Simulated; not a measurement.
**Single-point calculation, with input and output: C12H (charge +1)**

The run: single-point calculation of C12H (defect cell, 13 atoms in the cell, total charge +1). Method and program: DFT PBE, scalar-relativistic, plane waves, PAW, PAW set soft_1, no spin polarisation.

The structure derives from an entry of the Crystallography Open Database. Figures and captions count atoms from 1; the log counts them from 0 in places.

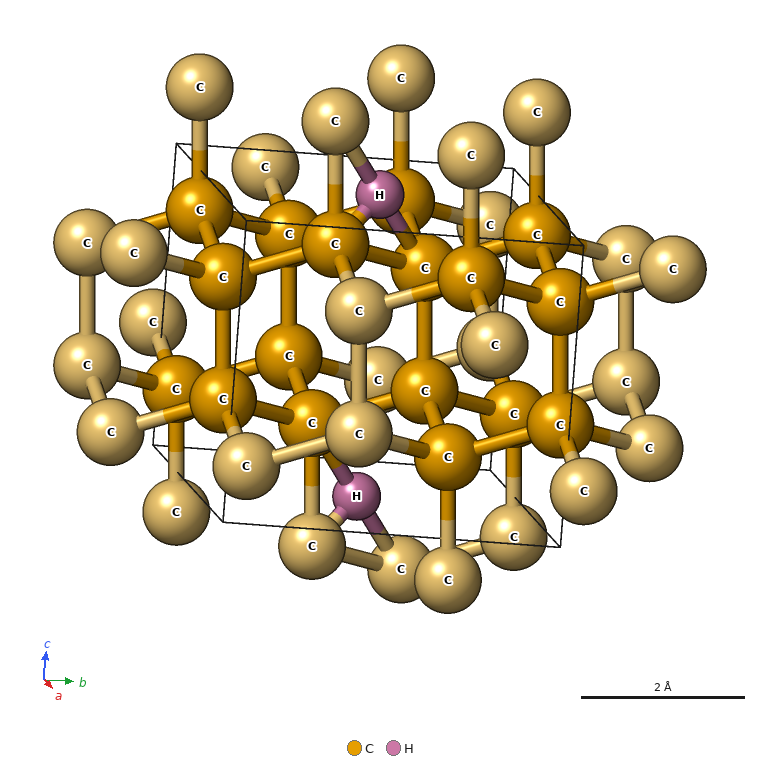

Figure 1. The input geometry (ball-and-stick view of the cell of the calculation, seen slightly off an axis; neighbours outside the cell are drawn fainter). Near neighbours in the crystal (not all of them lie inside the picture): C has 4 C at 1.55 Å; C has 4 C at 1.55 Å and 1 H at 0.89 to 1.26 Å; H has 3 C at 0.89 to 1.26 Å.

## Summary

- outcome: converged
- electrons treated: 48
- free energy: −3033.8617 eV
- Fermi energy: 15.150 eV
- gap on the k-point mesh: 3.35 eV
- pressure: 32.46 GPa
- largest force (length of the vector): 16.545 eV/Å
- hardware: 4 threads of Arm Neoverse N1, 98 GiB of memory available, shared host
- wall time: 18 s (CPU time 71 s)
- peak memory: 0.49 GiB

## Input file
```yaml
crystal:
  lattice:
    - [-3.5715485858, -1.7857742929, -1.7857742929]
    - [-1.7857742929, -3.5715485858, 1.7857742929]
    - [-3.5715485858, 1.7857742929, 1.7857742929]
  atoms:
    - { symbol: C, position: [0.9166666667, 0.6666666667, 0.25] }
    - { symbol: C, position: [0.5833333333, 0.3333333333, 0.25] }
    - { symbol: C, position: [0.25, 0.0, 0.25] }
    - { symbol: C, position: [0.0833333333, 0.3333333333, 0.75] }
    - { symbol: C, position: [0.75, 0.0, 0.75] }
    - { symbol: C, position: [0.4166666667, 0.6666666667, 0.75] }
    - { symbol: C, position: [0.5416666667, 0.6666666667, 0.375] }
    - { symbol: C, position: [0.2083333333, 0.3333333333, 0.375] }
    - { symbol: C, position: [0.875, 0.0, 0.375] }
    - { symbol: C, position: [0.7083333333, 0.3333333333, 0.875] }
    - { symbol: C, position: [0.375, 0.0, 0.875] }
    - { symbol: C, position: [0.0416666667, 0.6666666667, 0.875] }
    - { symbol: H, position: [0.5, 0.5, 0.0] }
total_charge: 1
basis:
  ecutwfc: 420
kpoints:
  mp_grid: { grid: [6, 6, 6] }
hamiltonian:
  xc: pbe
  pseudopotentials: { kind: paw, paw: { folder: soft_1 } }
scf:
  occupations: { method: gaussian, width: 0.05 }
output:
  forces: true
  stress: true
  eigenvalues: true
  write_density: true
  write_potential: true
  elf: true
  volumetric_format: npy
```

Launch command:
```bash
dft run input.yaml --threads 4 --pin off --max-ram 8192MiB --backend cpu --events-out ev --progress --plain --runs-dir out
```

## What the program printed
```
Engine: dft, aarch64-unknown-linux-gnu
Pseudopotentials: kind: paw
Pseudopotential: C, paw, valence charge 4, recommended cutoff 420 eV (normal), [file]
Pseudopotential: H, paw, valence charge 1, recommended cutoff 420 eV (normal), [file]
Functional definition: PBE
  parameter kappa = 0.804
  parameter beta = 0.06672455060314922
  exchange = pbe_x(kappa = kappa, mu = beta*pi^2/3)
  correlation = pbe_c(beta = beta)
Crystal: 13 atoms, lattice volume = 68.338 Å³
Basis set: ecut = 420 eV, 1341 PW (Γ), exchange–correlation on 60×60×60 points (8 copies of the dense FFT grid, shifted against one another)
Bands: 37, of which v1, the nominal top of the filled ones, is band 24 counted from 1 (23 counted from 0)
Symmetry: 1 space group operations
Space group: P1 (ITA 1), of the structure as read, at distance tolerance 4.1e-5 Å
k-points: 112 of 216 (time reversal used)
Non-local potential: C, projectors of the file, l = 0: 2, l = 1: 2, l = 2: 1
Non-local potential: H, projectors of the file, l = 0: 2, l = 1: 1
PAW form: soft (Blöchl's): semilocal exchange-correlation on the pseudo side does not see the compensation charge
PAW one-centre angular grid: C, 110 points (default); XC on 64 Gauss nodes
PAW one-centre angular grid: H, 110 points (default); XC on 64 Gauss nodes
Initial density: superposition of atomic densities (chi_scale 0.1, normalization cell, long waves kept (reshape's long-wave potential 0.03 eV rms))
Initial wavefunctions: pseudopotential atomic-orbital guess
Functional: x = pbe(κ = 0.804, μ = 0.2195149727645171), c = pbe(β = 0.06672455060314922)
SCF iter   1: F=—  HF=-3037.841842 eV  |F-HF|=—  |Δ(HF+E_count)|=         —  Δρ=1.50e-1  dr2=1.08e1  ethr=3.10e-3  ⟨swp⟩=5.8  Hψ=18920  notcnv=0  defer=159
preconditioner: auto → none  [insulator: Δε(μ)=4.007 eV  Ē_g=17.314 eV  σ=0.050 eV  W_gap=1.00  n_scr=16 (ndim 8)  ℏωp=31.1 eV  f_vac=0.000  D(μ)=0.00/eV (n_scr^D=0)  ε∞_Penn≈4.2]
SCF iter   2: F=—  HF=-3034.324644 eV  |F-HF|=—  |Δ(HF+E_count)|=    3.52e0  Δρ=6.21e-2  dr2=1.71e0  ethr=3.10e-3  ⟨swp⟩=3.0  Hψ=8911  notcnv=0  defer=764
SCF iter   3: F=—  HF=-3033.858371 eV  |F-HF|=—  |Δ(HF+E_count)|=   4.66e-1  Δρ=5.58e-3  dr2=7.90e-3  ethr=3.10e-3  ⟨swp⟩=2.3  Hψ=6684  notcnv=0  defer=764
SCF iter   4: F=—  HF=-3033.861794 eV  |F-HF|=—  |Δ(HF+E_count)|=   3.42e-3  Δρ=8.11e-4  dr2=5.91e-4  ethr=1.65e-5  ⟨swp⟩=2.1  Hψ=6128  notcnv=0  defer=764
SCF iter   5: F=—  HF=-3033.861707 eV  |F-HF|=—  |Δ(HF+E_count)|=   8.71e-5  Δρ=2.06e-4  dr2=1.79e-5  ethr=1.23e-6  ⟨swp⟩=2.0  Hψ=5547  notcnv=0  defer=764
SCF iter   6: F=—  HF=-3033.861713 eV  |F-HF|=—  |Δ(HF+E_count)|=   6.65e-6  Δρ=5.97e-5  dr2=8.70e-7  ethr=3.73e-8  ⟨swp⟩=2.0  Hψ=6824  notcnv=0  defer=764
SCF iter   7: F=-3033.861715 eV  HF=-3033.861715 eV  |F-HF|=2.05e-8  |Δ(HF+E_count)|=   1.08e-6  Δρ=1.16e-5  dr2=9.02e-8  ethr=2.08e-10  ⟨swp⟩=17.5  Hψ=34691  notcnv=0
SCF 1 converged in 7 iterations: F = -3033.861715 eV  dr2 = 9.02e-8
  greatest PAW one-centre occupation: 0.672 electrons in one spin orbital (limit 2), on the C atom at site 9 (counted from 0), in its partial waves of l = 0
```

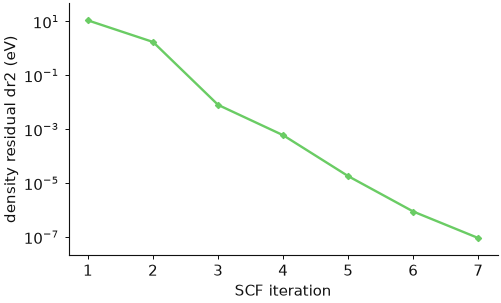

Figure 2. Convergence of the self-consistent field: density residual dr2 against the SCF iteration. The residual falls at every step.

```
SCF converged after 7 iterations
Free energy (F): -3033.861715 eV
Harris-Foulkes:  -3033.861715 eV  (|F-HF|=2.05e-8)
Internal energy: -3033.861715 eV  (E = F + TS)
E sigma→0 (E₀):  -3033.861715 eV
Fermi energy:    15.150107 eV
--- Per-component energies (eV) ---
  E_band       = 201.036148
  E_kinetic    = 1078.993061
  E_local      = -675.488145  (includes V_loc(G=0)·N_el)
  E_nonlocal   = 274.048935
  E_hartree    = 161.216100
  E_xc         = -572.208461
  E_vxc        = -706.675262  (∫ρ·V_xc dr)
  E_paw        = -1199.464639  (= ΣΔE_a)
  E_vpaw       = -92.271660  (= ΣTr[D̂ρ^β])
  E_aug_tail   = -0.001100  (compensation charges beyond the density's cutoff)
  E_ewald      = -2100.957465
  E_smearing   = -0.000000  (= −TS)
  E_closure    = 0.000000  (closes the sum)
  E_deformation_potential = 21.936820  (in the stress; not in F)
  Σ components = -3033.861715   (vs F -3033.861715, Δ=0.00e0)
--- Forces (eV/Å), atoms counted from 1 ---
  atom   1  C     -0.04497336     0.10642091     0.24213538
  atom   2  C     -3.10675770     3.13836023     1.37704109
  atom   3  C     -0.16602518     0.08914303     0.36793857
  atom   4  C     -0.32419010    -0.46067259     0.05662764
  atom   5  C      0.54305740     0.07057028     0.30078120
  atom   6  C      3.16738446    -2.97516870     1.15055619
  atom   7  C     -0.41114816    -0.17674978    -0.42432267
  atom   8  C      0.44163913     0.36561411     0.19436186
  atom   9  C      0.02532112    -0.27741251    -0.44005002
  atom  10  C     -0.00087226    -0.00847807   -16.54533414
  atom  11  C     -0.20855026    -0.05651508     0.19088914
  atom  12  C      0.11802689     0.15226203     0.26508812
  atom  13  H     -0.03289088     0.03261709    13.26417756
  max |Σ_I F_I| component: 1.10e-4 eV/Å
--- Stress (GPa, compression-positive) ---
       25.649073      -7.480760      -0.029694
       -7.480760      25.657523      -0.018283
       -0.029693      -0.018283      46.068255
  P = ⅓ Tr σ = 32.4583 GPa (324.583 kbar)
--- Band table (eV; the first three rows and the last of 112) ---
  k-point 0: bands = ["-9.0457", "-4.2411", "-2.1713", "-0.7408", "-0.3169", "-0.1974", "0.0548", "1.4533", "1.9108", "2.1230", "2.6780", "3.6311", "4.1160", "5.4199", "5.7111", "6.8451", "7.3768", "8.3806", "8.9741", "10.2830", "10.6319", "13.1958", "13.2425", "13.4749", "18.0507", "18.7189", "18.8478", "19.4020", "20.0343", "21.2363", "21.6714", "21.7920", "22.0550", "22.2546", "22.7864", "23.5544", "25.6074"]
  k-point 1: bands = ["-8.9021", "-4.6557", "-2.6390", "-0.7197", "-0.3272", "-0.2420", "1.0004", "1.6503", "2.0013", "2.1495", "2.3528", "4.2698", "4.5698", "4.8797", "5.0348", "7.1889", "7.9862", "8.3420", "8.5166", "10.3625", "10.7526", "12.0126", "12.9228", "13.1486", "18.2860", "19.2224", "19.3890", "20.0671", "20.2405", "20.6087", "20.8702", "21.7569", "21.7968", "22.0435", "24.1433", "24.9952", "25.1853"]
  k-point 2: bands = ["-8.5314", "-5.5875", "-2.9086", "-0.7042", "-0.3646", "-0.2495", "1.0251", "1.7747", "2.4472", "2.6135", "3.4675", "4.0243", "4.1354", "5.4859", "5.7449", "6.7094", "7.5457", "8.4109", "8.7971", "9.6750", "10.6743", "11.1028", "12.2614", "12.4510", "18.2061", "19.4865", "20.1678", "20.3020", "20.6095", "21.4237", "21.6352", "21.7678", "22.0084", "22.2410", "22.9998", "23.4681", "25.8360"]
  k-point 111: bands = ["-7.7790", "-5.0705", "-3.6297", "-3.0850", "-2.2348", "-0.8804", "0.5872", "0.7305", "3.8860", "4.7283", "5.4174", "5.9561", "6.1433", "6.2841", "6.9977", "7.1780", "8.0669", "8.6649", "9.1519", "9.6771", "9.8130", "10.0507", "10.6094", "10.7121", "16.9912", "18.2427", "19.0449", "19.5242", "20.7183", "20.8814", "21.7076", "21.7996", "22.1399", "22.9080", "23.3097", "23.4709", "23.9041"]
```

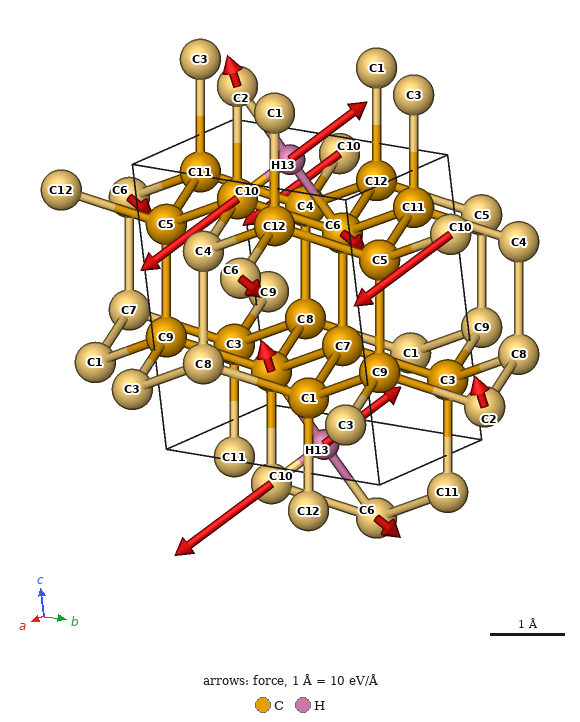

Figure 3. Forces on the atoms as red arrows (ball-and-stick view of the cell of the calculation, seen slightly off an axis; neighbours outside the cell are drawn fainter; atoms are numbered from 1 in the order of the input); the smallest are left out. The largest act on C10 (16.55 eV/Å); H13 (13.26 eV/Å). The geometry is not a stationary point of this energy.

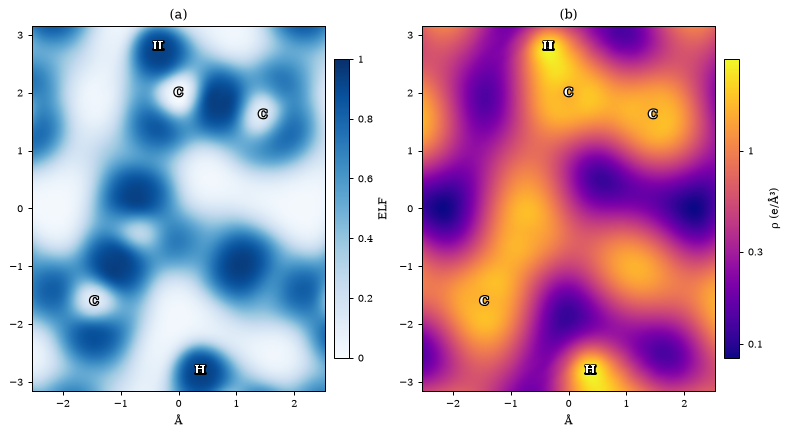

Figure 4. (a) electron localisation function; (b) valence pseudo-density on the (011̄) plane of the calculation cell. The section cuts through C and H sites. Away from the nuclei the density in this plane falls to 0.08 e/Å³ at its lowest. In a PAW calculation such maps are meaningful between the atoms, not at the nuclei.

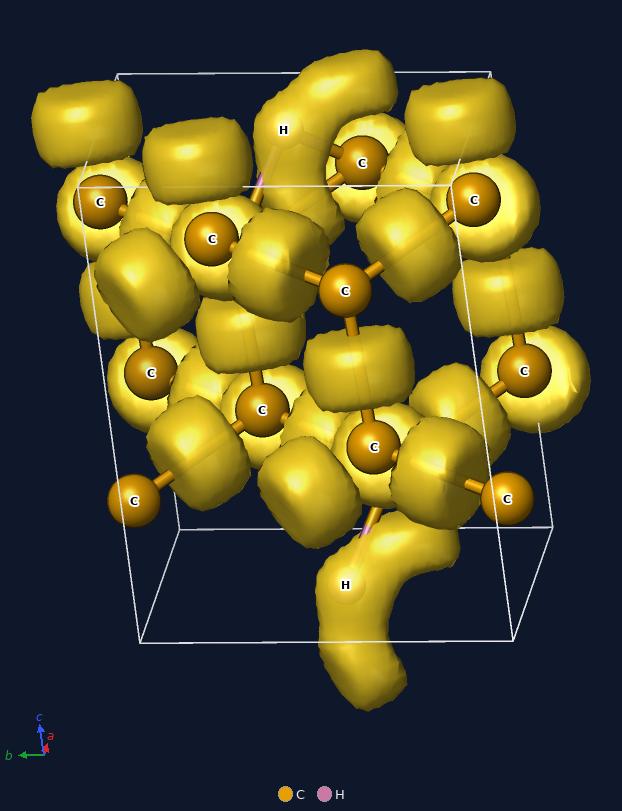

Figure 5. Isosurface of the ELF at 0.7 (yellow), seen at an oblique angle. Only the valence region is drawn (cores and ρ < 0.01 e/Å³ removed). Sticks mark near contacts. The outline is the calculation cell. The ELF exceeds this value in 22 regions between bonded C–C atoms (shared pairs) and one joined region spread over several atoms (C, H), counted in one cell of 13 atoms.  Values along the shortest contacts: C–H (0.89 Å): the ELF climbs to about 0.95 towards the hydrogen (a covalent bond by its length). C–C (1.55 Å): the ELF peaks at about 0.95 between the atoms, which marks a shared electron pair.
